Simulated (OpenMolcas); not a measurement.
# Multiconfigurational calculation for Mn⁴⁺

Mn⁴⁺, among 6 point charges of −2 e at 1.67 Å, tetragonal octahedron (D4h), axial distortion 0.83, whose field is part of the energies. Computed at this level: state-averaged SS-CASPT2, IPEA shift 0.25, imaginary shift 0.1 hartree, closed shells 3s 3p correlated, active space 3 electrons in the shell 3d, basis ANO-RCC-VDZP, DKH2 scalar Hamiltonian, spin-orbit coupling by RASSI with atomic mean-field integrals (OpenMolcas).

### Input
```
&GATEWAY
Coord
1

Mn 0.0 0.0 0.0
Basis=ANO-RCC-VDZP
Group=XYZ
NoMove
AngMom=0.0 0.0 0.0
AMFI
XField
3 Angstrom 0
1.670000 0.000000 0.000000 -2.000000
0.000000 1.670000 0.000000 -2.000000
0.000000 0.000000 1.386100 -2.000000
&SEWARD
&RASSCF
FileOrb=start.orb
Symmetry=1
Spin=4
nActEl=3 0 0
Inactive=3 6
Ras2=5 0
CIRoot=10 10 1
SDav=10
CIMx=300
Iter=120 100
PrWF=0.3
OrbListing=Nothing
MaxOrb=0
>>> COPY $Project.JobIph JOB001
&RASSCF
FileOrb=start.orb
Symmetry=1
Spin=2
nActEl=3 0 0
Inactive=3 6
Ras2=5 0
CIRoot=40 40 1
SDav=40
CIMx=300
Iter=120 100
PrWF=0.3
OrbListing=Nothing
MaxOrb=0
>>> COPY $Project.JobIph JOB002
&RASSI
NrOfJobIphs=2 10 40
1 2 3 4 5 6 7 8 9 10
1 2 3 4 5 6 7 8 9 10 11 12 13 14 15 16 17 18 19 20 21 22 23 24 25 26 27
28 29 30 31 32 33 34 35 36 37 38 39 40
IphNames
JOB001
JOB002
EJob
SpinOrbit
DIPRint=1.0
SOCoupling=1000.0
Subsets=2
Property=9
'ANGMOM' 1 'ANGMOM' 2 'ANGMOM' 3 'MLTPL  1' 1 'MLTPL  1' 2 'MLTPL  1' 3
'AMFI' 1 'AMFI' 2 'AMFI' 3
SOProperty=3
'ANGMOM' 1 'ANGMOM' 2 'ANGMOM' 3
>>> COPY JOB001 $Project.JobIph
&CASPT2
Multistate=10 1 2 3 4 5 6 7 8 9 10
NoMult
Frozen=2 3
IPEA=0.25
Imaginary=0.1
MaxIter=60
WThr=0.0 0.3 0.05
PrWF=0.5
NoMix
>>> COPY JOB002 $Project.JobIph
&CASPT2
Multistate=40 1 2 3 4 5 6 7 8 9 10 11 12 13 14 15 16 17 18 19 20 21 22
23 24 25 26 27 28 29 30 31 32 33 34 35 36 37 38 39 40
NoMult
Frozen=2 3
IPEA=0.25
Imaginary=0.1
MaxIter=60
WThr=0.0 0.3 0.05
PrWF=0.5
NoMix
```

The file start.orb holds starting orbitals from an earlier step. A driver script formed the levels outside the program, from RASSI's spin-orbit matrix and the CASPT2 energies (for multi-state variants, the effective Hamiltonian), averaged over the components of each term or state. The log and the time are those of the CASPT2 step.

Command:
```bash
OMP_NUM_THREADS=1 MOLCAS_MEM=1689 MOLCAS_PROJECT=a pymolcas a.inp > a.log  # once for each step of the input, in one work folder
```

### Log (extracts)
```
--- CASPT2 ---
Orbital specifications:
      -----------------------

      Symmetry species                           1   2
                                                ag  au
      Frozen orbitals                            2   3
      Inactive orbitals                          1   3
      Active orbitals                            5   0
      Secondary orbitals                         7  13
      Deleted orbitals                           0   0
      Number of basis functions                 15  19
Type of calculation                        SS-CASPT2
      Fock operator                              state-specific
      IPEA shift                                 0.25
      Real shift                                 0.00
      Imaginary shift                            0.10
      The input orbitals will be transformed to quasi-canonical
Reference energy:       -1169.8607597713
      E2 (Non-variational):      -0.2317113428
      Shift correction:          -0.0000587183
      E2 (Variational):          -0.2317700611
      Total energy:           -1170.0925298324
      Residual norm:              0.0000002017
      Reference weight:           0.96650
      Contributions to the CASPT2 correlation energy
      Active & Virtual Only:         -0.0131103788
      One Inactive Excited:          -0.1010661856
      Two Inactive Excited:          -0.1175347784
Reference energy:       -1169.8333857321
      E2 (Non-variational):      -0.2330713953
      Shift correction:          -0.0000538363
      E2 (Variational):          -0.2331252316
      Total energy:           -1170.0665109637
      Residual norm:              0.0000001435
      Reference weight:           0.96605
      Contributions to the CASPT2 correlation energy
      Active & Virtual Only:         -0.0131869451
      One Inactive Excited:          -0.1013363170
      Two Inactive Excited:          -0.1185481331
::    CASPT2 Root  1     Total energy:  -1170.09252983
::    CASPT2 Root  2     Total energy:  -1170.06651096
::    CASPT2 Root  3     Total energy:  -1170.06651096
::    CASPT2 Root  4     Total energy:  -1170.06149179
::    CASPT2 Root  5     Total energy:  -1170.02968869
::    CASPT2 Root  6     Total energy:  -1170.02352136
::    CASPT2 Root  7     Total energy:  -1170.02352136
::    CASPT2 Root  8     Total energy:  -1169.96874327
::    CASPT2 Root  9     Total energy:  -1169.96874326
::    CASPT2 Root 10     Total energy:  -1169.93060165
--- CASPT2 ---
Orbital specifications:
      -----------------------

      Symmetry species                           1   2
                                                ag  au
      Frozen orbitals                            2   3
      Inactive orbitals                          1   3
      Active orbitals                            5   0
      Secondary orbitals                         7  13
      Deleted orbitals                           0   0
      Number of basis functions                 15  19
Type of calculation                        SS-CASPT2
      Fock operator                              state-specific
      IPEA shift                                 0.25
      Real shift                                 0.00
      Imaginary shift                            0.10
      The input orbitals will be transformed to quasi-canonical
Reference energy:       -1169.7632502755
      E2 (Non-variational):      -0.2378171439
      Shift correction:          -0.0000786813
      E2 (Variational):          -0.2378958252
      Total energy:           -1170.0011461007
      Residual norm:              0.0000001758
      Reference weight:           0.96508
      Contributions to the CASPT2 correlation energy
      Active & Virtual Only:         -0.0153970653
      One Inactive Excited:          -0.1030370450
      Two Inactive Excited:          -0.1193830336
Reference energy:       -1169.7632502755
      E2 (Non-variational):      -0.2378171524
      Shift correction:          -0.0000786815
      E2 (Variational):          -0.2378958339
      Total energy:           -1170.0011461094
      Residual norm:              0.0000001758
      Reference weight:           0.96508
      Contributions to the CASPT2 correlation energy
      Active & Virtual Only:         -0.0153970728
      One Inactive Excited:          -0.1030370461
      Two Inactive Excited:          -0.1193830336
::    CASPT2 Root  1     Total energy:  -1170.00114610
::    CASPT2 Root  2     Total energy:  -1170.00114611
::    CASPT2 Root  3     Total energy:  -1170.00307714
::    CASPT2 Root  4     Total energy:  -1169.99730543
::    CASPT2 Root  5     Total energy:  -1169.99525856
::    CASPT2 Root  6     Total energy:  -1169.97597054
::    CASPT2 Root  7     Total energy:  -1169.97597054
::    CASPT2 Root  8     Total energy:  -1169.97236409
::    CASPT2 Root  9     Total energy:  -1169.97460492
::    CASPT2 Root 10     Total energy:  -1169.97272550
::    CASPT2 Root 11     Total energy:  -1169.97272550
::    CASPT2 Root 12     Total energy:  -1169.95947185
::    CASPT2 Root 13     Total energy:  -1169.95983438
::    CASPT2 Root 14     Total energy:  -1169.94956329
::    CASPT2 Root 15     Total energy:  -1169.94956329
::    CASPT2 Root 16     Total energy:  -1169.95377235
::    CASPT2 Root 17     Total energy:  -1169.95117645
::    CASPT2 Root 18     Total energy:  -1169.92435352
::    CASPT2 Root 19     Total energy:  -1169.92754256
::    CASPT2 Root 20     Total energy:  -1169.92754256
::    CASPT2 Root 21     Total energy:  -1169.91679184
::    CASPT2 Root 22     Total energy:  -1169.91679184
::    CASPT2 Root 23     Total energy:  -1169.91074299
::    CASPT2 Root 24     Total energy:  -1169.89235193
::    CASPT2 Root 25     Total energy:  -1169.89156658
::    CASPT2 Root 26     Total energy:  -1169.89156659
::    CASPT2 Root 27     Total energy:  -1169.88213370
::    CASPT2 Root 28     Total energy:  -1169.88082284
::    CASPT2 Root 29     Total energy:  -1169.86393808
::    CASPT2 Root 30     Total energy:  -1169.86393808
```

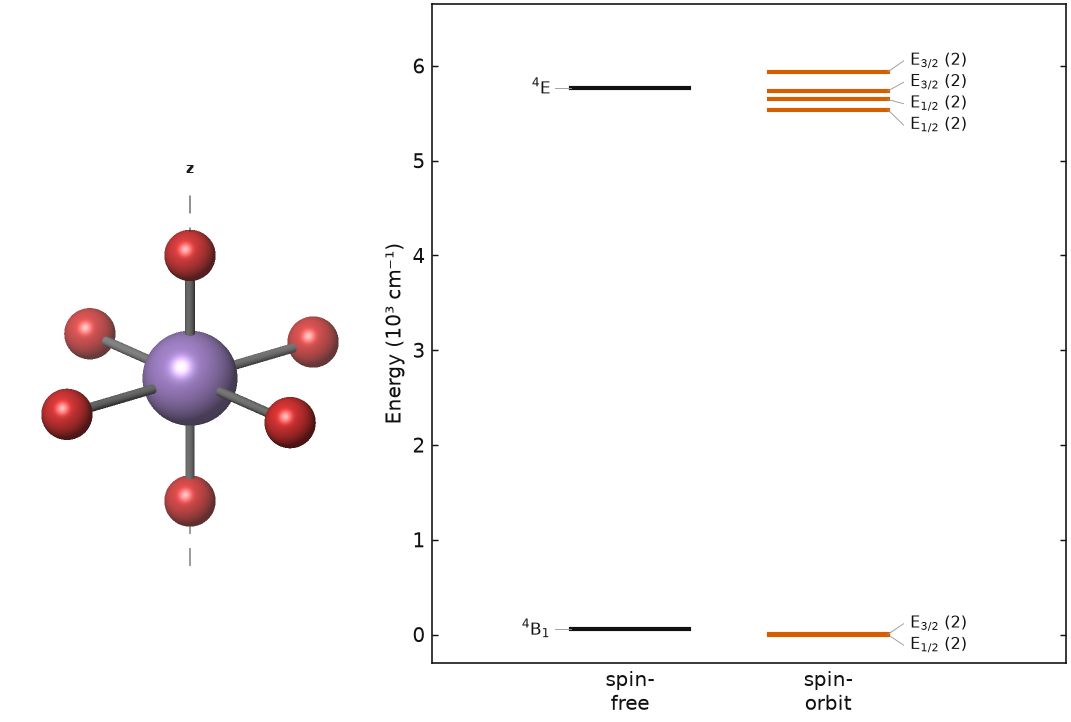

Fig. 1: Mn⁴⁺ (3d³) among 6 point charges of −2 e at 1.67 Å, arranged as: tetragonal octahedron (D4h), axial distortion 0.83, with its levels. Labels give the representation in O, Td, D4 or D3 as the site allows (double group for half-integer spin) where it could be assigned and, in brackets, the degeneracy; spin-free states, where drawn, share the zero of the spin-orbit levels. The ground level is E₁/₂, a Kramers doublet, 100 % from states of spin multiplicity 4. Its principal g values are 0.00, 0.00 and 5.49, easy-axis. The next level lies at 2.1 cm⁻¹ (E₃/₂). The lowest spin-free state is ⁴B₁, from the free-ion F term; of the same spin there follows at 5,710 cm⁻¹ (⁴E) above it.

### Key numbers

| quantity | value |
| --- | --- |
| outcome | converged |
| energy of the lowest spin-free term | −1170.09253 hartree |
| energy of the lowest spin-orbit level | −1170.09280 hartree |
| CASPT2 correlation energy | −0.2318 hartree |
| largest spread among components of a term | 0.0 cm⁻¹ |
| lowest reference weight | 0.955 |
| hardware | 1 thread of Arm Neoverse V1, 24 GiB of memory available, shared host |
| wall time | 4.2 s |

### Remarks

To bear in mind: point charges lack covalency, field too small at true ligand charges.
